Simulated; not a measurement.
## LaRh3B2: single-point calculation

The run: single-point calculation of LaRh3B2 (6 atoms in the cell). Method and program: DFT PBEsol, scalar-relativistic, plane waves, PAW, no spin polarisation.

The structure derives from an entry of the Crystallography Open Database. Figures and captions count atoms from 1; the log counts them from 0 in places.

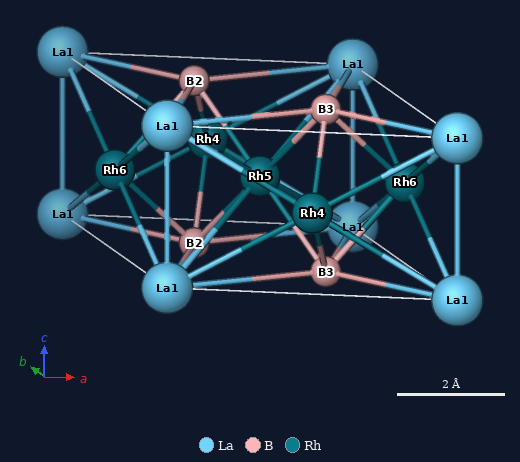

**Figure 1.** The input geometry (ball-and-stick view of the cell of the calculation, seen slightly off an axis; atoms are numbered from 1 in the order of the input). An atom can appear more than once, as a periodic image.

**The input**
```yaml
crystal:
  lattice:
    - [5.50121801, 0.0, 0.0]
    - [-2.750609, 4.76419455, 0.0]
    - [0.0, 0.0, 3.15143572]
  atoms:
    - { symbol: La, position: [0.0, 0.0, 0.0] }
    - { symbol: B, position: [0.3333333333, 0.6666666667, 0.0] }
    - { symbol: B, position: [0.6666666667, 0.3333333333, 0.0] }
    - { symbol: Rh, position: [0.5, 0.0, 0.5] }
    - { symbol: Rh, position: [0.5, 0.5, 0.5] }
    - { symbol: Rh, position: [0.0, 0.5, 0.5] }
basis:
  ecutwfc: 420
kpoints:
  mp_grid: { grid: [6, 6, 6] }
hamiltonian:
  xc: pbesol
scf:
  occupations: { method: gaussian, width: 0.1 }
output:
  forces: true
  stress: true
  eigenvalues: true
```

Hardware: 8 threads of Intel Xeon (Granite Rapids), 32 GiB of memory available, shared host.

Launched with:
```bash
dft run input.yaml --threads 8 --pin off --max-ram 14336MiB --backend cpu --events-out ev --progress --plain --runs-dir out
```

**What the program printed**
```
Engine: dft, x86_64-unknown-linux-gnu
Pseudopotentials: kind: paw
Pseudopotential: La, paw, valence charge 11, recommended cutoff 420 eV (normal), La.paw
Pseudopotential: B, paw, valence charge 3, recommended cutoff 420 eV (normal), B.paw
Pseudopotential: Rh, paw, valence charge 17, recommended cutoff 420 eV (normal), Rh.paw
Functional definition: PBEsol
  exchange = pbesol_x
  correlation = pbesol_c
Crystal: 6 atoms, lattice volume = 82.596 Å³
Basis set: ecut = 420 eV, 1601 PW (Γ), exchange–correlation on 80×80×48 points (8 copies of the dense FFT grid, shifted against one another)
Bands: 41, of which v1, the nominal top of the filled ones, is band 34 counted from 1 (33 counted from 0)
Symmetry: 24 space group operations
Space group: P6/mmm (ITA 191), of the structure as read, at distance tolerance 4.4e-5 Å
k-points: 28 of 216
Non-local potential: La, projectors of the file, l = 0: 3, l = 1: 2, l = 2: 2, l = 3: 3
Non-local potential: B, projectors of the file, l = 0: 2, l = 1: 2, l = 2: 1
Non-local potential: Rh, projectors of the file, l = 0: 3, l = 1: 2, l = 2: 2, l = 3: 1
PAW form: soft (Blöchl's): semilocal exchange-correlation on the pseudo side does not see the compensation charge
PAW frozen core: La, regenerated for the run's functional, and the local potential with it (the file was generated under x = pbe(κ = 0.804, μ = 0.2195149727645171), c = pbe(β = 0.06672455060314922))
PAW frozen core: B, regenerated for the run's functional, and the local potential with it (the file was generated under x = pbe(κ = 0.804, μ = 0.2195149727645171), c = pbe(β = 0.06672455060314922))
PAW frozen core: Rh, regenerated for the run's functional, and the local potential with it (the file was generated under x = pbe(κ = 0.804, μ = 0.2195149727645171), c = pbe(β = 0.06672455060314922))
PAW one-centre angular grid: La, 590 points (default); XC on 64 Gauss nodes
PAW one-centre angular grid: B, 110 points (default); XC on 64 Gauss nodes
PAW one-centre angular grid: Rh, 590 points (default); XC on 64 Gauss nodes
Initial density: superposition of atomic densities (neutral atoms: chi_scale 0, normalization atom), corrected by the library's trained network
Initial wavefunctions: pseudopotential atomic-orbital guess
Functional: x = pbesol(κ = 0.804, μ = 0.12345679012345678), c = pbesol(β = 0.046)
SCF iter   1: F=—  HF=-25487.039673 eV  |F-HF|=—  |Δ(HF+E_count)|=         —  Δρ=6.73e-3  dr2=2.19e-2  ethr=1.77e-3  ⟨swp⟩=4.6  Hψ=3954  notcnv=0
preconditioner: auto → Kerker (q_TF=auto, 2.641 Å⁻¹)  [metal: Δε(μ)=0.036 eV  Ē_g=7.203 eV  σ=0.100 eV  W_gap=0.20  n_scr=32 (ndim 8)  ℏωp=26.5 eV  f_vac=0.000  D(μ)=2.32/eV (n_scr^D=8)]
SCF iter   2: F=—  HF=-25487.035768 eV  |F-HF|=—  |Δ(HF+E_count)|=   3.91e-3  Δρ=3.46e-3  dr2=6.27e-3  ethr=3.22e-5  ⟨swp⟩=2.1  Hψ=2054  notcnv=0
SCF iter   3: F=—  HF=-25487.033600 eV  |F-HF|=—  |Δ(HF+E_count)|=   2.17e-3  Δρ=5.78e-4  dr2=2.98e-4  ethr=9.21e-6  ⟨swp⟩=2.0  Hψ=1590  notcnv=0
SCF iter   4: F=—  HF=-25487.033530 eV  |F-HF|=—  |Δ(HF+E_count)|=   7.03e-5  Δρ=1.63e-4  dr2=2.29e-5  ethr=4.38e-7  ⟨swp⟩=2.0  Hψ=1906  notcnv=0
SCF iter   5: F=—  HF=-25487.033517 eV  |F-HF|=—  |Δ(HF+E_count)|=   1.26e-5  Δρ=4.71e-5  dr2=2.32e-6  ethr=3.37e-8  ⟨swp⟩=2.0  Hψ=1830  notcnv=0
SCF iter   6: F=—  HF=-25487.033517 eV  |F-HF|=—  |Δ(HF+E_count)|=   3.85e-7  Δρ=9.49e-6  dr2=1.12e-7  ethr=3.41e-9  ⟨swp⟩=2.0  Hψ=1497  notcnv=0
SCF iter   7: F=-25487.033517 eV  HF=-25487.033517 eV  |F-HF|=3.53e-9  |Δ(HF+E_count)|=   2.25e-8  Δρ=2.95e-6  dr2=6.68e-9  ethr=1.47e-10  ⟨swp⟩=8.9  Hψ=4719  notcnv=0
SCF 1 converged in 7 iterations: F = -25487.033517 eV  dr2 = 6.68e-9
  greatest PAW one-centre occupation: 1.000 electrons in one spin orbital (limit 2), on the Rh atom at site 5 (counted from 0), in its partial waves of l = 0
```

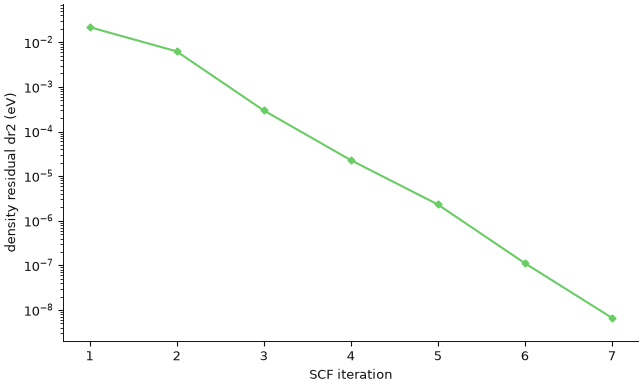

**Figure 2.** Convergence of the self-consistent field: density residual dr2 against the SCF iteration. The residual falls at every step.

```
SCF converged after 7 iterations
Free energy (F): -25487.033517 eV
Harris-Foulkes:  -25487.033517 eV  (|F-HF|=3.53e-9)
Internal energy: -25487.021789 eV  (E = F + TS)
E sigma→0 (E₀):  -25487.027653 eV
Entropy (-TS):   -0.011728 eV (-1.955 meV/atom)
Fermi energy:    17.771522 eV
--- Per-component energies (eV) ---
  E_band       = -382.046066
  E_kinetic    = 2009.206487
  E_local      = -6490.535307  (includes V_loc(G=0)·N_el)
  E_nonlocal   = 1190.225494
  E_hartree    = 2428.261806
  E_xc         = -865.956106
  E_vxc        = -1059.854375  (∫ρ·V_xc dr)
  E_paw        = -16052.603292  (= ΣΔE_a)
  E_vpaw       = -887.610677  (= ΣTr[D̂ρ^β])
  E_aug_tail   = 0.002512  (compensation charges beyond the density's cutoff)
  E_ewald      = -7706.650914
  E_core_change = 1.027530  (= ΣΔE_core)
  E_smearing   = -0.011728  (= −TS)
  E_closure    = -0.000000  (closes the sum)
  Σ components = -25487.033517   (vs F -25487.033517, Δ=0.00e0)
--- Forces (eV/Å), atoms counted from 1 ---
  atom   1  La     0.00000000     0.00000000     0.00000000
  atom   2  B      0.00000000     0.00000000     0.00000000
  atom   3  B      0.00000000    -0.00000000     0.00000000
  atom   4  Rh    -0.00000000     0.00000000     0.00000000
  atom   5  Rh    -0.00000000     0.00000000     0.00000000
  atom   6  Rh     0.00000000     0.00000000     0.00000000
  max |Σ_I F_I| component: 9.25e-18 eV/Å
--- Stress (GPa, compression-positive) ---
       -6.852272      -0.000000       0.000000
       -0.000000      -6.852272       0.000000
        0.000000       0.000000      -5.218170
  P = ⅓ Tr σ = -6.3076 GPa (-63.076 kbar)
--- Band table (eV; the first three rows and the last of 28) ---
  k-point 0: bands = ["-60.6812", "-60.6368", "-60.6368", "-29.0377", "-28.7031", "-28.7031", "-28.5899", "-28.5378", "-28.5378", "-28.4137", "-28.4137", "-28.3065", "-14.4315", "1.7944", "1.7944", "3.0784", "7.6038", "11.6994", "11.6994", "11.8036", "12.3599", "12.7577", "13.5530", "13.8818", "13.8818", "15.1719", "15.1719", "16.1346", "16.1346", "16.7082", "16.7082", "16.9498", "17.8514", "17.8514", "18.3430", "18.4703", "19.0442", "19.8987", "19.8987", "19.9216", "19.9216"]
  k-point 1: bands = ["-60.6800", "-60.6357", "-60.6357", "-29.0353", "-28.7009", "-28.7009", "-28.6109", "-28.5573", "-28.5573", "-28.4120", "-28.4120", "-28.3051", "-14.3298", "1.8804", "1.8804", "2.2264", "8.0330", "10.5969", "12.1665", "12.1665", "12.6395", "13.7723", "14.0841", "14.0908", "14.0908", "14.4442", "14.4442", "16.2097", "16.2097", "16.3341", "16.3341", "16.6918", "18.3515", "18.4493", "18.4493", "18.4854", "19.3778", "19.6495", "19.6495", "20.0282", "20.0282"]
  k-point 2: bands = ["-60.6776", "-60.6334", "-60.6334", "-29.0304", "-28.6965", "-28.6965", "-28.6529", "-28.5961", "-28.5961", "-28.4086", "-28.4086", "-28.3023", "-14.1154", "0.8202", "2.0590", "2.0590", "9.1789", "9.6241", "12.0404", "13.1922", "13.1922", "13.5390", "13.5390", "14.7304", "14.7877", "14.7877", "15.2243", "15.9763", "15.9763", "16.2436", "16.3661", "16.3661", "17.5219", "17.5219", "17.6854", "18.3684", "18.6892", "18.6892", "20.2528", "20.6644", "20.6644"]
  k-point 27: bands = ["-60.6544", "-60.6544", "-60.6322", "-28.8453", "-28.8453", "-28.6469", "-28.6446", "-28.6446", "-28.6156", "-28.4562", "-28.3723", "-28.3723", "-14.0052", "0.2695", "2.1776", "2.1776", "10.0784", "10.0784", "12.2273", "12.2273", "13.0695", "13.8735", "13.8735", "13.9979", "14.2604", "14.2604", "14.3366", "16.1110", "16.1110", "16.4299", "16.4299", "16.4311", "17.2696", "17.4019", "17.4019", "17.9076", "19.6313", "20.1789", "20.1789", "20.6180", "20.9698"]
```

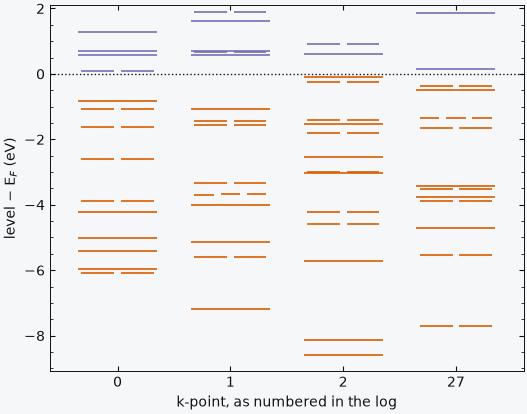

**Figure 3.** Kohn–Sham levels near the Fermi level (dotted) at the few k-points that the log prints; levels within 0.02 eV of each other stand side by side. The system is metallic on the full mesh.

**Summary**

| quantity | value |
| --- | --- |
| outcome | converged |
| space group (tolerance 0.01 Å) | P6/mmm (191) |
| electrons treated | 68 |
| free energy | −25487.0335 eV |
| Fermi energy | 17.772 eV |
| gap on the k-point mesh | none (metallic) |
| pressure | −6.31 GPa |
| largest force (length of the vector) | under 0.001 eV/Å |
| wall time | 0.61 s (CPU time 3.2 s) |
| peak memory | 0.6 GiB |

The cell is under a tension of 6.3 GPa at this level, so it is not at its equilibrium volume.
